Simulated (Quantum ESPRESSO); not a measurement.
# Which axis? Three views of Cu₃AsSe₄

Cu₃AsSe₄ in the tetragonal space group I4̄2m, with a = 5.634 Å and c = 11.178 Å. The picture shows the structure after relaxing cell and atoms with PBE in Quantum ESPRESSO.

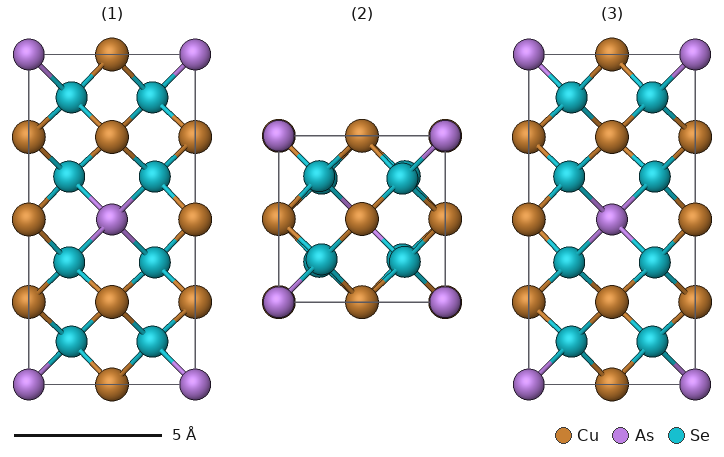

**Which panel looks down c?** Panel (2). Down c the outline of a tetragonal cell is a square, 5.63 Å on a side. The other two show rectangles of 5.63 by 11.18 Å.

Atoms that lie behind one another merge in such a view: the 31 balls drawn show at 23 places down a, 23 places down b and 17 places down c.

The structure is taken as given: this run doesn't tell whether it is the form that the compound takes at room conditions.

Measured cost: 19 min on 4 MPI ranks of Arm Neoverse V1, shared host (Quantum ESPRESSO's pw.x, cell relaxation, PBE, Cu3AsSe4, 8 atoms, k-mesh 6×6×6, cutoff 612.3 eV).

[This study's Quantum ESPRESSO runs used version 7.5.]
